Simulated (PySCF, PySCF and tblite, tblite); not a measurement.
# C7H5FO2: conformers and averaged spectra, part 2 of 2

PySCF and tblite. Atoms count from 0. Earlier steps stand in the parts before.

### 9 Couplings, conformer 1: B3LYP/pcJ-1+pcSseg-1

The job: settings as JSON, then the geometry in Å.

```
{"job": {"xc": "B3LYP", "basis": {"default": "pcSseg-1", "H": "pcJ-1", "F": "pcJ-1"}, "nuclei": ["H", "F", "P", "Si", "B"], "kind": "j"}, "charge": 0, "multiplicity": 1}
O     -2.718221    -0.459139    -1.005573
C     -2.065064     0.236950    -0.268204
O     -2.604636     1.231048     0.439916
C     -0.598828     0.067858    -0.076358
C      0.027472    -0.915053    -0.857014
C      1.390653    -1.156123    -0.761310
C      2.159365    -0.408794     0.133262
C      1.563388     0.568838     0.922427
C      0.195734     0.802324     0.814469
F     -0.329107     1.740463     1.588230
H     -3.549319     1.226859     0.221800
H     -0.606461    -1.480246    -1.543207
H      1.856534    -1.924441    -1.381145
H      3.233536    -0.588387     0.219740
H      2.137737     1.166136     1.632528
```

What it wrote:

```text
coarse grid: 13960 points
cycle   1  E = -519.7148647221  dE =  1.929e+00  |g| = 1.095e+00  |ddm| = 3.930e+00
cycle   2  E = -519.1699718370  dE =  5.449e-01  |g| = 2.018e+00  |ddm| = 3.262e+00
cycle   3  E = -519.8986908577  dE = -7.287e-01  |g| = 4.099e-01  |ddm| = 2.538e+00
cycle   4  E = -519.9296920035  dE = -3.100e-02  |g| = 1.087e-01  |ddm| = 4.145e-01
cycle   5  E = -519.9313829214  dE = -1.691e-03  |g| = 3.549e-02  |ddm| = 8.276e-02
cycle   6  E = -519.9316610601  dE = -2.781e-04  |g| = 9.586e-03  |ddm| = 3.740e-02
cycle   7  E = -519.9316791295  dE = -1.807e-05  |g| = 3.965e-03  |ddm| = 1.141e-02
cycle   8  E = -519.9316829571  dE = -3.828e-06  |g| = 9.066e-04  |ddm| = 3.799e-03
final grid: 139336 points
cycle   9  E = -520.0325653681  dE = -6.640e-05  |g| = 7.191e-03  |ddm| = 2.910e-02
cycle  10  E = -520.0325458410  dE =  1.953e-05  |g| = 1.243e-02  |ddm| = 1.753e-02
cycle  11  E = -520.0325755729  dE = -2.973e-05  |g| = 1.824e-03  |ddm| = 1.256e-02
cycle  12  E = -520.0325761676  dE = -5.948e-07  |g| = 5.386e-04  |ddm| = 1.799e-03
cycle  13  E = -520.0325762127  dE = -4.510e-08  |g| = 1.884e-04  |ddm| = 6.537e-04
cycle  14  E = -520.0325762196  dE = -6.897e-09  |g| = 4.290e-05  |ddm| = 2.109e-04
cycle  15  E = -520.0325762200  dE = -3.596e-10  |g| = 1.893e-05  |ddm| = 5.247e-05
converged SCF energy = -520.0325762200

Indirect spin-spin couplings (Hz)
  i      j    bonds     total        FC       PSO       DSO        SD
  9 F   10 H    5      3.659     3.801     1.580    -1.758     0.035
  9 F   11 H    4      6.517     7.287     0.833    -1.422    -0.182
  9 F   12 H    5     -0.516     0.390     0.663    -1.371    -0.198
  9 F   13 H    4      4.065     4.012     1.492    -1.305    -0.134
  9 F   14 H    3     10.927    14.729    -3.082     0.149    -0.870
 10 H   13 H    7     -0.176     0.034     1.013    -1.222         -
 10 H   14 H    6     -0.261    -0.037     1.211    -1.435         -
 11 H   12 H    3      8.882     9.063     0.087    -0.267         -
 11 H   13 H    4      1.477     1.773     1.435    -1.730         -
 12 H   13 H    3      8.116     8.333     0.197    -0.414         -
 12 H   14 H    4      0.621     0.934     1.458    -1.772         -
 13 H   14 H    3      9.259     9.476     0.133    -0.350         -
```

It took 65 s on 1 thread of Arm Neoverse N1, shared host; peak memory 1.2 GiB.

This run: HOMO -7.35 eV, LUMO -1.80 eV; dipole 1.86 D.

### 10 Couplings, conformer 2: B3LYP/pcJ-1+pcSseg-1

The job: settings as JSON, then the geometry in Å.

```
{"job": {"xc": "B3LYP", "basis": {"default": "pcSseg-1", "H": "pcJ-1", "F": "pcJ-1"}, "nuclei": ["H", "F", "P", "Si", "B"], "kind": "j"}, "charge": 0, "multiplicity": 1}
O      2.732372    -1.065847     0.594819
C      2.091105    -0.183829     0.086836
O      2.674626     0.862862    -0.522473
C      0.608599    -0.097626     0.040397
C     -0.034330     0.977874    -0.591292
C     -1.419881     1.061683    -0.641834
C     -2.193293     0.059491    -0.054145
C     -1.581783    -1.017071     0.578806
C     -0.193446    -1.090087     0.623221
F      0.349626    -2.127331     1.233697
H      3.628637     0.714316    -0.445359
H      0.585362     1.751441    -1.045586
H     -1.898584     1.907365    -1.138982
H     -3.283866     0.114677    -0.087988
H     -2.158842    -1.816005     1.047428
```

What it wrote:

```text
coarse grid: 13960 points
cycle   1  E = -519.7135532192  dE =  1.931e+00  |g| = 1.096e+00  |ddm| = 3.936e+00
cycle   2  E = -519.1851603533  dE =  5.284e-01  |g| = 2.002e+00  |ddm| = 3.186e+00
cycle   3  E = -519.9013218566  dE = -7.162e-01  |g| = 3.932e-01  |ddm| = 2.440e+00
cycle   4  E = -519.9292111630  dE = -2.789e-02  |g| = 1.109e-01  |ddm| = 3.822e-01
cycle   5  E = -519.9310334547  dE = -1.822e-03  |g| = 3.917e-02  |ddm| = 1.049e-01
cycle   6  E = -519.9313946617  dE = -3.612e-04  |g| = 1.118e-02  |ddm| = 4.656e-02
cycle   7  E = -519.9314236259  dE = -2.896e-05  |g| = 3.935e-03  |ddm| = 1.267e-02
cycle   8  E = -519.9314274575  dE = -3.832e-06  |g| = 8.008e-04  |ddm| = 3.699e-03
final grid: 139336 points
cycle   9  E = -520.0312382492  dE = -7.023e-05  |g| = 6.748e-03  |ddm| = 3.566e-02
cycle  10  E = -520.0312204051  dE =  1.784e-05  |g| = 1.184e-02  |ddm| = 1.620e-02
cycle  11  E = -520.0312469480  dE = -2.654e-05  |g| = 1.904e-03  |ddm| = 1.195e-02
cycle  12  E = -520.0312476269  dE = -6.788e-07  |g| = 5.055e-04  |ddm| = 1.894e-03
cycle  13  E = -520.0312476649  dE = -3.801e-08  |g| = 1.802e-04  |ddm| = 5.788e-04
cycle  14  E = -520.0312476709  dE = -6.020e-09  |g| = 3.589e-05  |ddm| = 1.856e-04
cycle  15  E = -520.0312476711  dE = -2.224e-10  |g| = 1.785e-05  |ddm| = 4.602e-05
converged SCF energy = -520.0312476711

Indirect spin-spin couplings (Hz)
  i      j    bonds     total        FC       PSO       DSO        SD
  9 F   11 H    4      6.745     7.609     0.740    -1.429    -0.174
  9 F   12 H    5     -0.940    -0.092     0.716    -1.379    -0.184
  9 F   13 H    4      3.975     3.915     1.516    -1.315    -0.141
  9 F   14 H    3     11.108    15.028    -3.181     0.129    -0.867
 10 H   11 H    5     -0.295    -0.040     1.764    -2.020         -
 10 H   12 H    6     -0.210    -0.011     1.064    -1.263         -
 10 H   13 H    7     -0.171     0.043     1.001    -1.214         -
 11 H   12 H    3      8.885     9.059     0.036    -0.210         -
 11 H   13 H    4      1.399     1.690     1.429    -1.721         -
 12 H   13 H    3      8.174     8.392     0.192    -0.410         -
 12 H   14 H    4      0.668     0.981     1.459    -1.772         -
 13 H   14 H    3      9.309     9.525     0.139    -0.355         -
```

Wall time 65 s (1 thread of Arm Neoverse N1, shared host); peak memory 0.99 GiB.

In short: HOMO -7.32 eV, LUMO -1.81 eV; dipole 3.17 D.

### 11 The ensemble: properties at WP04/pcSseg-1 in chloroform

The job: settings as JSON, then the geometry in Å.

```
{"job": {"study": "conf", "smiles": "O=C(O)c1ccccc1F", "search": {"seed": 5678, "n_embed": 90, "ff_keep": 18, "window": 3.0, "nmax": 8, "temps": [200, 250, 298.15, 350, 400], "t_ref": 298.15, "order": 0.002, "geom": true}, "level": {"nmr": {"xc": "WP04", "basis": "pcSseg-1", "solvent": "chloroform"}, "sp": {"xc": "CAM-B3LYP", "basis": "def2-SVPD", "solvent": "chloroform"}, "j": {"xc": "B3LYP", "basis": {"default": "pcSseg-1", "H": "pcJ-1", "F": "pcJ-1"}, "nuclei": ["H", "F", "P", "Si", "B"], "top": 4}}, "kind": "conf"}, "charge": 0, "multiplicity": 1}
O     -2.718221    -0.459139    -1.005573
C     -2.065064     0.236950    -0.268204
O     -2.604636     1.231048     0.439916
C     -0.598828     0.067858    -0.076358
C      0.027472    -0.915053    -0.857014
C      1.390653    -1.156123    -0.761310
C      2.159365    -0.408794     0.133262
C      1.563388     0.568838     0.922427
C      0.195734     0.802324     0.814469
F     -0.329107     1.740463     1.588230
H     -3.549319     1.226859     0.221800
H     -0.606461    -1.480246    -1.543207
H      1.856534    -1.924441    -1.381145
H      3.233536    -0.588387     0.219740
H      2.137737     1.166136     1.632528
```

What it wrote:

```text
conformer  sym    E(xTB)   E(DFT)   G(298.15 K)  weight  dipole/D
    1     Cs      0.000    0.000    0.000   0.6342    2.593
    2     Cs      0.722    0.356    0.326   0.3658    4.264

mean shielding (ppm) by class
class atoms           200 K      250 K   298.15 K      350 K      400 K
  0 O  0            -69.127    -69.708    -70.102    -70.415    -70.645
  1 C  1              2.307      2.397      2.459      2.507      2.543
  2 O  2            114.536    114.699     114.81    114.898    114.963
  3 C  3             51.552     51.559     51.563     51.567     51.569
  4 C  4             31.828     31.895     31.941     31.977     32.004
  5 C  5             42.596     42.606     42.613     42.618     42.622
  6 C  6             29.861     29.868     29.873     29.876     29.879
  7 C  7             49.187     49.179     49.174      49.17     49.167
  8 C  8              0.374      0.328      0.297      0.273      0.255
  9 F  9            285.882    286.023    286.118    286.194     286.25
 10 H  10            24.632     24.647     24.658     24.666     24.672
 11 H  11            23.367     23.372     23.376     23.378      23.38
 12 H  12            24.256     24.257     24.258     24.259     24.259
 13 H  13            23.949     23.949     23.949     23.949     23.949
 14 H  14            24.362     24.362     24.362     24.362     24.362
```

Run time: 5 min. Hardware: 1 thread of Arm Neoverse N1, shared host. This counts the runs that the step sums up.

The search (ETKDG and KDG, MMFF94s, GFN2-xTB) embedded 90 structures, kept 2 distinct ones after the force field and 2 after xTB; 2 were carried on (window 3.0 kcal/mol at the search's own energies). Energies: CAM-B3LYP/def2-SVPD in chloroform with D3(BJ).

Conformer by conformer (298 K):

```
no.  group  mirror pair  ΔE xTB  ΔE DFT    ΔG  weight (%)  μ (D)  O0–C1–O2–H10 (°)  O2–C1–C3–C4 (°)     A, B, C (GHz)
  1     Cs           no    0.00    0.00  0.00        63.4   2.59                 0             -176  2.30, 1.21, 0.80
  2     Cs           no    0.72    0.36  0.33        36.6   4.26                 0                0  2.28, 1.22, 0.79
```

Energies in kcal/mol. ΔG holds xTB vibrations and rotation, symmetry numbers and mirror pairs.

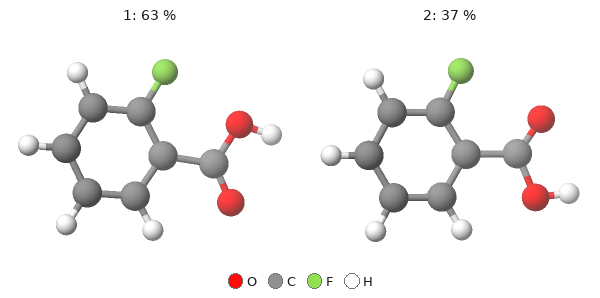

The conformers with their weights.

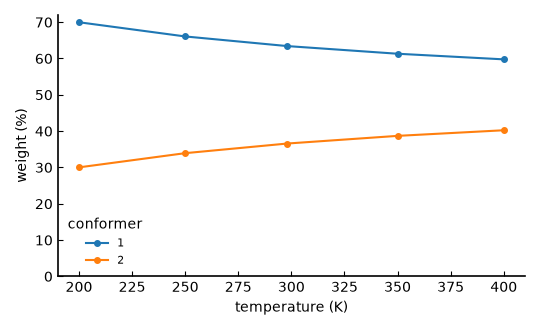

Weights against temperature.

How the weights hang on the way they are made:

```
                                  scheme    1   2  mean μ (D)
                         DFT free energy   63  37        3.20
            DFT energy, symmetry counted   65  35        3.19
                        DFT energy alone   65  35        3.19
            xTB energy, symmetry counted   77  23        2.97
                         xTB free energy   76  24        2.99
                   lowest conformer only  100   0        2.59
                           equal weights   50  50        3.43
conformers found from three starts alone  100   0        2.59
```

Shifts against references run at the same level ($^{17}$O H2O 324.9, $^{1}$H TMS 31.55, $^{13}$C TMS 173.1, $^{19}$F CFCl3 180.0 ppm of shielding), by class of atoms, at 298 K:

```
atoms                          environment   no. 1   no. 2  average  measured
   C8     aromatic carbon bearing fluorine   172.4   173.6    172.8         –
   C1               carboxylic acid carbon   171.5   169.2    170.7         –
   C6                          aromatic CH   143.3   143.1    143.2         –
   C4                          aromatic CH   141.8   140.1    141.2         –
   C5                          aromatic CH   130.6   130.3    130.5         –
   C7                          aromatic CH   123.9   124.1    123.9         –
   C3          substituted aromatic carbon   121.6   121.4    121.6         –
  H11           hydrogen on an aromatic CH    8.22    8.09     8.17         –
  H13           hydrogen on an aromatic CH    7.60    7.60     7.60         –
  H12           hydrogen on an aromatic CH    7.30    7.26     7.29         –
  H14           hydrogen on an aromatic CH    7.18    7.19     7.19         –
  H10  hydrogen on an acid hydroxyl oxygen    7.03    6.64     6.89         –
   O0                      carbonyl oxygen   389.6   404.4    395.0         –
   O2                 acid hydroxyl oxygen   211.6   207.4    210.1         –
   F9                        aryl fluorine  -104.8  -108.4   -106.2    -108.6
```

Measured: G. Saielli, R. Bini, A. Bagno, Computational 19F NMR. 2. Organic compounds, RSC Adv. 2014, ESI (exp. from Berger-Braun-Kalinowski 1994 and Everett 1995).

Couplings (Hz, B3LYP/pcJ-1+pcSseg-1; one pair named for each class, the eight largest averages at most for each number of bonds), from conformers that hold 100 % of the weight:

```
   pair  bonds  no. 1  no. 2  average
 F9–H14      3   10.9   11.1     11.0
H13–H14      3    9.3    9.3      9.3
H11–H12      3    8.9    8.9      8.9
H12–H13      3    8.1    8.2      8.1
 F9–H11      4    6.5    6.7      6.6
 F9–H13      4    4.1    4.0      4.0
H11–H13      4    1.5    1.4      1.4
H12–H14      4    0.6    0.7      0.6
```

Effective distances for nuclear Overhauser effects, ⟨r⁻⁶⟩^(−1/6) as a mean over all pairs of two classes, so longer than the nearest pair where a class holds remote atoms (Å): H11···H12 2.50; H12···H13 2.50; H13···H14 2.51; H10···H11 3.70.

### 12 Outcome

This closing draws on all 2 parts.

| quantity | value |
| --- | --- |
| conformers | 2; the first in weight is no. 1 (Cs), 63 % at 298 K |
| root-mean-square dipole | 3.30 D |
| averaged $^{13}$C shifts (WP04/pcSseg-1 in chloroform) | 172.8, 170.7, 143.2, 141.2, 130.5, 123.9, 121.6 ppm |
| averaged $^{1}$H shifts (WP04/pcSseg-1 in chloroform) | 8.17, 7.60, 7.29, 7.19, 6.89 ppm |
| averaged $^{19}$F shifts (WP04/pcSseg-1 in chloroform) | -106.2 ppm |

At 298 K conformer 1 holds 63 % of the ensemble (70 % at 200 K, 60 % at 400 K). Among conformers over 5 %, H10 differs by 0.39 ppm, while the average moves by 0.04 ppm from 200 to 400 K. Against 1 measured $^{19}$F shift the average misses by 2.4 ppm, the leading conformer alone by 3.8 ppm. Vibration is missing from the shifts, so part of that gap is not the functional's. Protons on O, N, S or Se exchange and bind to solvent, so their values hold for the lone molecule only.
